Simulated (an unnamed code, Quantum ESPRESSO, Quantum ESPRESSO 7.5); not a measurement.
# Tuning the work function of Fe(100)

Aim: how a monolayer of each of several elements shifts the work function of Fe(100).

Main program and level: Quantum ESPRESSO 7.5; plane-wave DFT, PBE, GBRV ultrasoft pseudopotentials (geometry by the unnamed code with PAW datasets; geometry under PBE).

The experiments to compare with:

“Anisotropic work function of elemental crystals” (2019, arxiv:1902.07811) quotes from earlier work for Fe (clean (100) face): work function (clean (100) face) 4.75 eV.

## 1. Set-up

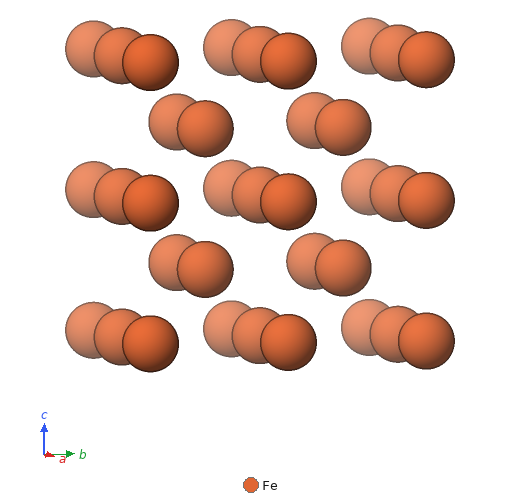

The cell as given, from the side, with the c axis up (iron orange). 2×2×1 cells are drawn. Some periodic images of atoms are drawn too.

The cell holds 5 atoms: 5 Fe. Its edges and angles: a = 2.870 Å, b = 2.870 Å, c = 21.740 Å, α = 90.0°, β = 90.0°, γ = 90.0°. It derives from Fe. Vacuum lies along c.

As a file:

```cif
data_structure
_symmetry_space_group_name_H-M 'P 1'
_symmetry_Int_Tables_number 1
_cell_length_a 2.8700
_cell_length_b 2.8700
_cell_length_c 21.7400
_cell_angle_alpha 90.000
_cell_angle_beta 90.000
_cell_angle_gamma 90.000
_cell_volume 179.07
loop_
_atom_site_label
_atom_site_type_symbol
_atom_site_fract_x
_atom_site_fract_y
_atom_site_fract_z
_atom_site_occupancy
Fe1 Fe 0.00000 0.00000 0.36799 1
Fe2 Fe 0.50000 0.50000 0.43399 1
Fe3 Fe 0.00000 0.00000 0.50000 1
Fe4 Fe 0.50000 0.50000 0.56601 1
Fe5 Fe 0.00000 0.00000 0.63201 1
```

This is the clean slab. Each overlayer is one atom a surface cell, set on the hollow site and held there by symmetry.

## 2. Geometry from the unnamed code, clean face

The geometry comes first, from a plane-wave PAW code, so that the later runs on this slab share one structure.

input.yaml reads:

```yaml
crystal:
  lattice:
    - [2.87, 0.0, 0.0]
    - [0.0, 2.87, 0.0]
    - [0.0, 0.0, 21.74]
  atoms:
    - { symbol: Fe, position: [0.0, 0.0, 0.3679852806], spin: 2.5 }
    - { symbol: Fe, position: [0.5, 0.5, 0.4339926403], spin: 2.5 }
    - { symbol: Fe, position: [0.0, 0.0, 0.5], spin: 2.5 }
    - { symbol: Fe, position: [0.5, 0.5, 0.5660073597], spin: 2.5 }
    - { symbol: Fe, position: [0.0, 0.0, 0.6320147194], spin: 2.5 }
magnetization:
  spin_polarized: true
kpoints:
  mp_grid: { grid: [8, 8, 1] }
hamiltonian:
  xc: pbe
scf:
  occupations: { method: fermi_dirac, width: 0.1 }
  convergence: { dr2_threshold: 1.0e-08 }
efield:
  axis: 3
  dipole_correction: true
  ramp_position: 0.97
  ramp_width: 0.04
relax:
  f_tol: 0.01
  constraints: [{ sites: [0, 1, 2] }]
output:
  write_potential: true
  write_density: true
  volumetric_format: npy
```

Launch:

```
$ dft run input.yaml --threads 4 --pin off --max-ram 8192MiB --backend cpu --events-out ev --progress --plain --runs-dir out
```

Numbers of over 12 decimals in the logs are rounded to 6 here.

The log of the run:

```text
Engine: dft, aarch64-unknown-linux-gnu
Pseudopotentials: kind: paw
Pseudopotential: Fe, paw, valence charge 16, recommended cutoff 420 eV (normal), Fe.paw
Functional definition: PBE
  parameter kappa = 0.804
  parameter beta = 0.066725
  exchange = pbe_x(kappa = kappa, mu = beta*pi^2/3)
  correlation = pbe_c(beta = beta)
Crystal: 5 atoms, lattice volume = 179.070 Å³
Basis set: ecut = 420 eV, 3509 PW (Γ), exchange–correlation on 40×40×300 points (8 copies of the dense FFT grid, shifted against one another)
Bands: 56, of which v1, the nominal top of the filled ones, is band 40 counted from 1 (39 counted from 0)
Symmetry: 8 space group operations
k-points: 15 of 64
Non-local potential: Fe, projectors of the file, l = 0: 3, l = 1: 2, l = 2: 3, l = 3: 1
PAW form: soft (Blöchl's): semilocal exchange-correlation on the pseudo side does not see the compensation charge
PAW one-centre angular grid: Fe, 590 points (default); XC on 64 Gauss nodes
Initial density: superposition of atomic densities (neutral atoms: chi_scale 0, normalization atom)
Starting moments: Σ|m| = 12.5 μB on 5 of 5 sites
Initial wavefunctions: pseudopotential atomic-orbital guess
Functional: x = pbe(κ = 0.804, μ = 0.219515), c = pbe(β = 0.066725)
SCF iter   1: F=—  HF=-22399.022873 eV  |F-HF|=—  |Δ(HF+E_count)|=         —  Δρ=4.56e-2 (↑1.88e-2 ↓4.56e-2)  dr2=1.36e1  dr2_m=1.13e0  M=12.625 μB ∫|m|=12.755 μB  β_m=1.00  ethr=3.10e-3  p=0.000 e·Å  D=5.21e-8 V/Å  ΔV_dip=-0.00 eV  dr2_dipole=3.78e-7  V_vac-E_F(+/−)=7.33/7.33 eV  ⟨swp⟩=10.2  Hψ=8417  notcnv=0  defer=25
Mixer restart at iter 1: flushing history
efield: sawtooth ramp at fractional position 0.9700 (set: `efield.ramp_position`, or a place that a band, a saddle search or an elastic batch's reference lends), width 0.0400; the density the first Hamiltonian is built on has a dipole p = 0.000 e·Å; the dipole correction subtracts the counter field D = 5.21e-8 V/Å, which shifts the + side's vacuum level by -0.00 eV against the − side's; the planar-averaged density in the ramp window peaks in size at 5.8e-6 e/Å³
preconditioner: auto → LDOS  [metal: Δε(μ)=0.028 eV  Ē_g=6.364 eV  σ=0.100 eV  W_gap=0.07  n_scr=44 (ndim 8)  ℏωp=17.5 eV  f_vac=0.579  D(μ)=7.08/eV (n_scr^D=62)]
spin=Collinear: LDOS preconditioning applied to the charge; magnetization (m = ρ↑ − ρ↓) channel mixes plain (no charge-response kernel on spin).
SCF iter   2: F=—  HF=-22397.234544 eV  |F-HF|=—  |Δ(HF+E_count)|=    1.79e0  Δρ=1.38e-2 (↑1.38e-2 ↓1.13e-2)  dr2=2.35e0  dr2_m=1.29e-1  M=12.864 μB ∫|m|=13.241 μB  β_m=0.36  ethr=3.10e-3  p=0.000 e·Å  D=4.93e-5 V/Å  ΔV_dip=-0.00 eV  dr2_dipole=7.41e-6  V_vac-E_F(+/−)=5.69/5.69 eV  ⟨swp⟩=3.2  Hψ=3122  notcnv=0  defer=69
density mixer auto → msr1: a metal under ldos (density of states about μ 2.83 of a free-electron gas's, 44 screened modes)
SCF iter   3: F=—  HF=-22398.646019 eV  |F-HF|=—  |Δ(HF+E_count)|=    1.41e0  Δρ=6.99e-3 (↑6.99e-3 ↓4.62e-3)  dr2=1.91e-1  dr2_m=2.71e-2  M=12.906 μB ∫|m|=13.400 μB  β_m=0.46  ethr=2.94e-3  p=0.000 e·Å  D=6.59e-5 V/Å  ΔV_dip=-0.00 eV  dr2_dipole=8.73e-6  V_vac-E_F(+/−)=4.57/4.58 eV  ⟨swp⟩=2.6  Hψ=2463  notcnv=0  defer=73
SCF iter   4: F=—  HF=-22399.653159 eV  |F-HF|=—  |Δ(HF+E_count)|=         —  Δρ=7.90e-3 (↑7.90e-3 ↓6.49e-3)  dr2=3.79e-2  dr2_m=7.42e-2  M=13.306 μB ∫|m|=13.866 μB  β_m=0.46  ethr=2.39e-4  p=0.000 e·Å  D=6.56e-5 V/Å  ΔV_dip=-0.00 eV  dr2_dipole=1.70e-6  V_vac-E_F(+/−)=3.99/3.99 eV  ⟨swp⟩=3.4  Hψ=3251  notcnv=0  defer=73
SCF iter   5: F=—  HF=-22399.846256 eV  |F-HF|=—  |Δ(HF+E_count)|=   1.93e-1  Δρ=3.65e-3 (↑3.65e-3 ↓2.95e-3)  dr2=1.36e-2  dr2_m=1.56e-2  M=13.286 μB ∫|m|=13.871 μB  β_m=0.63  ethr=4.74e-5  p=0.000 e·Å  D=5.98e-5 V/Å  ΔV_dip=-0.00 eV  dr2_dipole=2.62e-7  V_vac-E_F(+/−)=3.80/3.81 eV  ⟨swp⟩=2.9  Hψ=3616  notcnv=0  defer=72
SCF iter   6: F=—  HF=-22399.879782 eV  |F-HF|=—  |Δ(HF+E_count)|=   3.35e-2  Δρ=2.17e-3 (↑2.17e-3 ↓1.60e-3)  dr2=5.33e-3  dr2_m=4.60e-3  M=13.340 μB ∫|m|=13.928 μB  β_m=0.73  ethr=1.69e-5  p=0.000 e·Å  D=2.39e-5 V/Å  ΔV_dip=-0.00 eV  dr2_dipole=1.79e-8  V_vac-E_F(+/−)=3.85/3.85 eV  ⟨swp⟩=2.5  Hψ=3245  notcnv=0  defer=72
SCF iter   7: F=—  HF=-22399.880300 eV  |F-HF|=—  |Δ(HF+E_count)|=   5.19e-4  Δρ=5.15e-4 (↑5.15e-4 ↓4.26e-4)  dr2=5.63e-4  dr2_m=1.85e-4  M=13.332 μB ∫|m|=13.926 μB  β_m=0.77  ethr=6.66e-6  p=0.000 e·Å  D=8.86e-6 V/Å  ΔV_dip=-0.00 eV  dr2_dipole=5.69e-9  V_vac-E_F(+/−)=3.84/3.84 eV  ⟨swp⟩=2.1  Hψ=2803  notcnv=0  defer=72
SCF iter   8: F=—  HF=-22399.880757 eV  |F-HF|=—  |Δ(HF+E_count)|=   4.57e-4  Δρ=2.18e-4 (↑2.10e-4 ↓2.18e-4)  dr2=1.81e-4  dr2_m=1.50e-5  M=13.335 μB ∫|m|=13.932 μB  β_m=0.72  ethr=7.04e-7  p=0.000 e·Å  D=4.42e-6 V/Å  ΔV_dip=-0.00 eV  dr2_dipole=9.92e-11  V_vac-E_F(+/−)=3.84/3.84 eV  ⟨swp⟩=3.6  Hψ=3593  notcnv=0  defer=72
SCF iter   9: F=—  HF=-22399.880782 eV  |F-HF|=—  |Δ(HF+E_count)|=   2.45e-5  Δρ=8.86e-5 (↑8.86e-5 ↓8.30e-5)  dr2=3.05e-5  dr2_m=6.38e-6  M=13.338 μB ∫|m|=13.935 μB  β_m=0.86  ethr=2.26e-7  p=0.000 e·Å  D=3.42e-6 V/Å  ΔV_dip=-0.00 eV  dr2_dipole=2.64e-9  V_vac-E_F(+/−)=3.84/3.84 eV  ⟨swp⟩=2.2  Hψ=2760  notcnv=0  defer=73
SCF iter  10: F=—  HF=-22399.880802 eV  |F-HF|=—  |Δ(HF+E_count)|=   2.02e-5  Δρ=5.95e-5 (↑5.95e-5 ↓2.38e-5)  dr2=8.25e-6  dr2_m=1.08e-6  M=13.339 μB ∫|m|=13.935 μB  β_m=0.77  ethr=3.81e-8  p=0.000 e·Å  D=6.76e-7 V/Å  ΔV_dip=-0.00 eV  dr2_dipole=1.62e-9  V_vac-E_F(+/−)=3.85/3.85 eV  ⟨swp⟩=2.1  Hψ=2760  notcnv=0  defer=75
SCF iter  11: F=—  HF=-22399.880801 eV  |F-HF|=—  |Δ(HF+E_count)|=   1.33e-6  Δρ=3.67e-5 (↑3.67e-5 ↓2.30e-5)  dr2=3.16e-6  dr2_m=5.00e-7  M=13.339 μB ∫|m|=13.936 μB  β_m=0.68  ethr=1.03e-8  p=0.000 e·Å  D=1.39e-6 V/Å  ΔV_dip=-0.00 eV  dr2_dipole=1.17e-9  V_vac-E_F(+/−)=3.85/3.85 eV  ⟨swp⟩=2.3  Hψ=2833  notcnv=0  defer=74
SCF iter  12: F=—  HF=-22399.880800 eV  |F-HF|=—  |Δ(HF+E_count)|=   3.25e-7  Δρ=5.78e-6 (↑4.57e-6 ↓5.78e-6)  dr2=5.91e-8  dr2_m=3.19e-8  M=13.339 μB ∫|m|=13.936 μB  β_m=0.84  ethr=3.95e-9  p=0.000 e·Å  D=4.16e-7 V/Å  ΔV_dip=-0.00 eV  dr2_dipole=7.22e-11  V_vac-E_F(+/−)=3.85/3.85 eV  ⟨swp⟩=2.7  Hψ=2726  notcnv=0  defer=75
SCF iter  13: F=—  HF=-22399.880800 eV  |F-HF|=—  |Δ(HF+E_count)|=   8.61e-8  Δρ=2.91e-6 (↑2.91e-6 ↓1.92e-6)  dr2=3.18e-8  dr2_m=1.95e-9  M=13.339 μB ∫|m|=13.936 μB  β_m=0.74  ethr=7.38e-11  p=0.000 e·Å  D=8.25e-7 V/Å  ΔV_dip=-0.00 eV  dr2_dipole=4.78e-11  V_vac-E_F(+/−)=3.85/3.85 eV  ⟨swp⟩=3.1  Hψ=3306  notcnv=0  defer=75
[...]
SCF 3 converged in 11 iterations: F = -22399.900211 eV  dr2 = 5.34e-9
relax step   3: F+E_penalty+E_count = -22399.90021095 eV  Δ(F+E_penalty+E_count) = -5.429e-3 eV  max|allowed force component| = 1.400e-2 eV/Å  Δτ_max = 0.0414 Å  (11 SCF iters, accepted)
SCF iter   1: F=—  HF=-22399.900236 eV  |F-HF|=—  |Δ(HF+E_count)|=         —  Δρ=1.38e-4 (↑1.31e-4 ↓1.38e-4)  dr2=1.89e-5  dr2_m=2.60e-5  M=13.261 μB ∫|m|=13.833 μB  β_m=1.00  ethr=2.88e-7  p=-0.001 e·Å  D=-1.01e-3 V/Å  ΔV_dip=0.02 eV  dr2_dipole=1.59e-6  V_vac-E_F(+/−)=3.87/3.85 eV  ⟨swp⟩=3.0  Hψ=3362  notcnv=0  defer=78
efield: sawtooth ramp at fractional position 0.9700 (set: `efield.ramp_position`, or a place that a band, a saddle search or an elastic batch's reference lends), width 0.0400; the density the first Hamiltonian is built on has a dipole p = -0.001 e·Å; the dipole correction subtracts the counter field D = -1.01e-3 V/Å, which shifts the + side's vacuum level by +0.02 eV against the − side's; the planar-averaged density in the ramp window peaks in size at 1.6e-5 e/Å³
preconditioner: auto → LDOS  [metal: Δε(μ)=0.011 eV  Ē_g=5.885 eV  σ=0.100 eV  W_gap=0.03  n_scr=10 (ndim 8)  ℏωp=17.5 eV  f_vac=0.596  D(μ)=5.50/eV (n_scr^D=44)]
spin=Collinear: LDOS preconditioning applied to the charge; magnetization (m = ρ↑ − ρ↓) channel mixes plain (no charge-response kernel on spin).
SCF iter   2: F=—  HF=-22399.900226 eV  |F-HF|=—  |Δ(HF+E_count)|=   9.84e-6  Δρ=2.85e-5 (↑2.77e-5 ↓2.85e-5)  dr2=8.31e-6  dr2_m=1.12e-7  M=13.261 μB ∫|m|=13.833 μB  β_m=0.32  ethr=2.37e-8  p=-0.001 e·Å  D=-1.02e-3 V/Å  ΔV_dip=0.02 eV  dr2_dipole=2.42e-6  V_vac-E_F(+/−)=3.87/3.85 eV  ⟨swp⟩=2.1  Hψ=2840  notcnv=0  defer=78
density mixer auto → msr1: a metal under ldos (density of states about μ 2.51 of a free-electron gas's, 44 screened modes)
SCF iter   3: F=—  HF=-22399.900227 eV  |F-HF|=—  |Δ(HF+E_count)|=   4.42e-7  Δρ=2.19e-5 (↑2.19e-5 ↓1.51e-5)  dr2=3.81e-6  dr2_m=1.23e-7  M=13.261 μB ∫|m|=13.833 μB  β_m=0.60  ethr=1.04e-8  p=-0.001 e·Å  D=-1.02e-3 V/Å  ΔV_dip=0.02 eV  dr2_dipole=1.02e-6  V_vac-E_F(+/−)=3.87/3.85 eV  ⟨swp⟩=1.1  Hψ=1695  notcnv=0  defer=78
SCF iter   4: F=—  HF=-22399.900228 eV  |F-HF|=—  |Δ(HF+E_count)|=   1.32e-6  Δρ=1.27e-5 (↑1.27e-5 ↓7.85e-6)  dr2=5.27e-7  dr2_m=1.28e-7  M=13.261 μB ∫|m|=13.833 μB  β_m=0.79  ethr=4.77e-9  p=-0.001 e·Å  D=-9.88e-4 V/Å  ΔV_dip=0.02 eV  dr2_dipole=1.14e-7  V_vac-E_F(+/−)=3.87/3.85 eV  ⟨swp⟩=2.1  Hψ=2170  notcnv=0  defer=78
SCF iter   5: F=—  HF=-22399.900228 eV  |F-HF|=—  |Δ(HF+E_count)|=   4.07e-7  Δρ=9.00e-6 (↑9.00e-6 ↓5.31e-6)  dr2=2.94e-7  dr2_m=3.31e-8  M=13.261 μB ∫|m|=13.833 μB  β_m=0.69  ethr=6.59e-10  p=-0.001 e·Å  D=-9.68e-4 V/Å  ΔV_dip=0.02 eV  dr2_dipole=4.49e-8  V_vac-E_F(+/−)=3.87/3.85 eV  ⟨swp⟩=2.2  Hψ=2909  notcnv=0  defer=78
SCF iter   6: F=—  HF=-22399.900228 eV  |F-HF|=—  |Δ(HF+E_count)|=   2.93e-8  Δρ=2.51e-6 (↑2.51e-6 ↓1.79e-6)  dr2=2.11e-8  dr2_m=3.07e-9  M=13.261 μB ∫|m|=13.833 μB  β_m=0.64  ethr=3.67e-10  p=-0.001 e·Å  D=-9.60e-4 V/Å  ΔV_dip=0.02 eV  dr2_dipole=1.51e-9  V_vac-E_F(+/−)=3.87/3.85 eV  ⟨swp⟩=2.5  Hψ=2855  notcnv=0  defer=78
SCF iter   7: F=—  HF=-22399.900228 eV  |F-HF|=—  |Δ(HF+E_count)|=  3.31e-10  Δρ=1.24e-6 (↑1.24e-6 ↓5.54e-7)  dr2=1.61e-9  dr2_m=1.05e-9  M=13.261 μB ∫|m|=13.833 μB  β_m=0.63  ethr=2.64e-11  p=-0.001 e·Å  D=-9.59e-4 V/Å  ΔV_dip=0.02 eV  dr2_dipole=4.87e-11  V_vac-E_F(+/−)=3.87/3.85 eV  ⟨swp⟩=2.5  Hψ=3071  notcnv=0  defer=78
SCF iter   8: F=-22399.900228 eV  HF=-22399.900228 eV  |F-HF|=2.01e-9  |Δ(HF+E_count)|=   1.35e-9  Δρ=6.78e-7 (↑5.51e-7 ↓6.78e-7)  dr2=2.63e-9  dr2_m=4.29e-11  M=13.261 μB ∫|m|=13.833 μB  ethr=2.01e-12  p=-0.001 e·Å  D=-9.59e-4 V/Å  ΔV_dip=0.02 eV  dr2_dipole=2.26e-12  V_vac-E_F(+/−)=3.87/3.85 eV  ⟨swp⟩=6.1  Hψ=9402  notcnv=0
SCF 4 converged in 8 iterations: F = -22399.900228 eV  dr2 = 2.63e-9
relax step   4: F+E_penalty+E_count = -22399.90022821 eV  Δ(F+E_penalty+E_count) = -1.726e-5 eV  max|allowed force component| = 5.860e-5 eV/Å  Δτ_max = 0.0021 Å  (8 SCF iters, accepted)
NSCF: frozen V_eff on 15 k-points
the band table was solved once a step of the walk had ended and its energy, with any forces and stress, was formed, with the checks that follow a solve (8739 applications of the Hamiltonian). They found nothing against the state; the energy, forces and stress were not computed again (output.eigenvalues in the input reference)
WARN: The output density's exchange-correlation potential varies sharply where the density is thin. Do not read a vacuum level from v_tot or v_xc, or from such a field of the output density. On a cell that repeats whose density bears no net charge and no dipole along the vacuum's axis use v_es (v_loc + v_h of the components); under efield.dipole_correction with no amplitude use v_es + v_field, which holds any externa [...]
SCF converged after 8 iterations
Magnetization: 13.2610 μB (46.6305 up, 33.3695 down)
Absolute magnetization: 13.8338 μB (∫|ρ↑−ρ↓|, with the PAW one-centre terms)
Spin contamination: 0.2293 ħ² per cell (⟨S²⟩ above its minimum at these occupations)
Per-site moments (μB) at R_I (Å): [(2.971563, 1.025266), (2.395069, 1.025266), (2.522909, 1.025266), (2.316430, 1.005420), (2.923244, 1.005420)]
Free energy (F): -22399.900228 eV
Harris-Foulkes:  -22399.900228 eV  (|F-HF|=2.01e-9)
Internal energy: -22399.718882 eV  (E = F + TS)
E sigma→0 (E₀):  -22399.809555 eV
Entropy (-TS):   -0.181346 eV (-36.269 meV/atom)
Fermi energy:    3.434482 eV
Dipole field:    D = -0.000957 V/Å  (p = -0.000947 e·Å, saw-weighted, corrected)
Work function:   Φ+ = 3.8702 eV   Φ− = 3.8494 eV
Levels:          The Fermi level and band energies are counted from a zero that moves with the ramp; work functions are not
--- Per-component energies (eV) ---
  E_band       = -2270.225259
  E_kinetic    = 1739.525084
  E_local      = -127476.467383  (includes V_loc(G=0)·N_el)
  E_nonlocal   = 1108.793543
  E_hartree    = 62308.483385
  E_xc         = -581.942232
  E_vxc        = -748.760686  (∫ρ·V_xc dr)
  E_paw        = -6841.350562  (= ΣΔE_a)
  E_vpaw       = -1510.302602  (= ΣTr[D̂ρ^β])
  E_aug_tail   = 0.003972  (compensation charges beyond the density's cutoff)
  E_efield     = 0.000000  (sawtooth field / dipole correction)
  E_vefield    = 0.015439  (∫n·V_field dr)
  E_ewald      = 47343.235311
  E_smearing   = -0.181346  (= −TS)
  E_closure    = -0.000000  (closes the sum)
  Σ components = -22399.900228   (vs F -22399.900228, Δ=0.00e0)
--- Forces (eV/Å), atoms counted from 1 ---
  atom   1  Fe     0.00000000     0.00000000     0.45100138
  atom   2  Fe    -0.00000000     0.00000000    -0.36551163
  atom   3  Fe    -0.00000000     0.00000000    -0.08544333
  atom   4  Fe     0.00000000     0.00000000    -0.00005860
  atom   5  Fe    -0.00000000     0.00000000    -0.00000017
  max |Σ_I F_I| component: 1.23e-5 eV/Å
--- Band table (eV; the first three rows and the last of 30) ---
  k-point 0 ↑: bands = [... 36 lower, 1.3125, 1.4142, 1.5277, 1.8715, 2.0051, 2.0784, 2.0784, 2.4759, ... 12 higher]
  k-point 1 ↑: bands = [... 36 lower, 1.5414, 1.5882, 1.6045, 1.7974, 2.0327, 2.0508, 2.3952, 2.4428, ... 12 higher]
  k-point 2 ↑: bands = [... 36 lower, 1.6361, 1.7570, 1.8112, 2.0250, 2.0507, 2.1422, 2.2817, 2.4914, ... 12 higher]
  k-point 14 ↓: bands = [... 36 lower, 4.7901, 5.1368, 5.2306, 5.2724, 5.2757, 5.3526, 5.3804, 5.4195, ... 12 higher]
--- Relaxed structure (4 steps of the walk, 4 accepted, 0 SCFs on fresh bases) ---
  F+E_penalty+E_count = -22399.90022821 eV   max|allowed force component| = 5.860e-5 eV/Å
  atoms:
    - { symbol: Fe, position: [0.0, 0.0, 0.3679852806] }
    - { symbol: Fe, position: [0.5, 0.5, 0.433993] }
    - { symbol: Fe, position: [0.0, 0.0, 0.500000] }
    - { symbol: Fe, position: [0.5, 0.5, 0.566155] }
    - { symbol: Fe, position: [0, 0.0, 0.628251] }
```

Run time: 42 s. Hardware: 4 threads of Arm Neoverse V1, shared host; peak memory 0.62 GiB; 2.7 min of CPU time.

Relaxation path:

```csv
step,energy less that of the first step (eV),largest force component (eV/Å)
1,0.0000,0.4445
2,-0.0140,0.2414
3,-0.0194,0.0140
4,-0.0194,0.0001
```

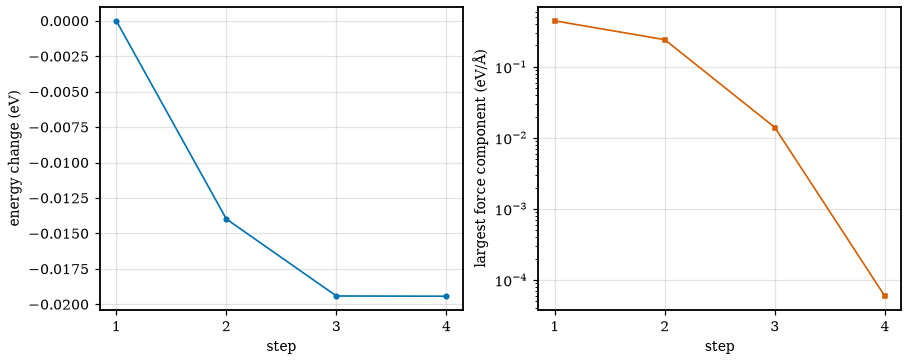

Energy and largest force along the relaxation.

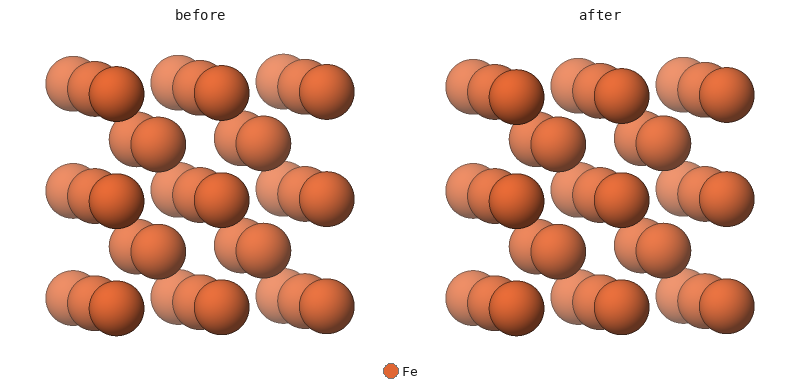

The structure before and after the relaxation, drawn at the same scale.

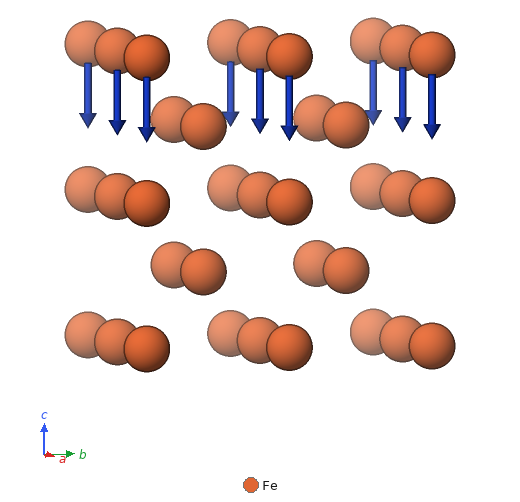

Displacements in the relaxation, exaggerated; the longest in the cell stands for 0.08 Å. 2×2×1 cells are drawn. Some periodic images of atoms are drawn too.

The atoms that moved most (Å):

```csv
atom,dx,dy,dz,length
Fe5,0.000,0.000,-0.082,0.082
```

The relaxation lowers the energy by 4 meV an atom. Held were the atoms numbered 1, 2 and 3; the forces quoted are those on the free ones.

Numbers from this step:

| Property | Result |
| --- | --- |
| free energy | -22399.9002 eV |
| energy at zero smearing | -22399.8096 eV |
| smearing term TS | 0.1813 eV |
| Fermi energy | 3.434 eV |
| magnetization | 13.26 μB |
| absolute magnetization | 13.83 μB |
| site moments | 2.972, 2.395, 2.523, 2.316, 2.923 μB |
| symmetry operations | 8 |
| work function of the upper face | 3.870 eV |
| work function of the lower face | 3.849 eV |
| dipole along the normal | -9.47e-4 e·Å |

(Part 1 of 9 ends here.)

[Logs are printed without paths, hosts, clocks, repeated set-up lines and the standing remarks that a program may print on its own settings, such as how far it seeks lower states.]

[Hosts, paths, dates, database ids (printed as entryN), source tags and the programs' standing remarks are cut or masked in the printed files.]

[Maps of the electrostatic potential energy from the unnamed code leave out the sawtooth potential of an applied field or a dipole correction, so their vacuum need not be flat; planar profiles and work functions include it.]
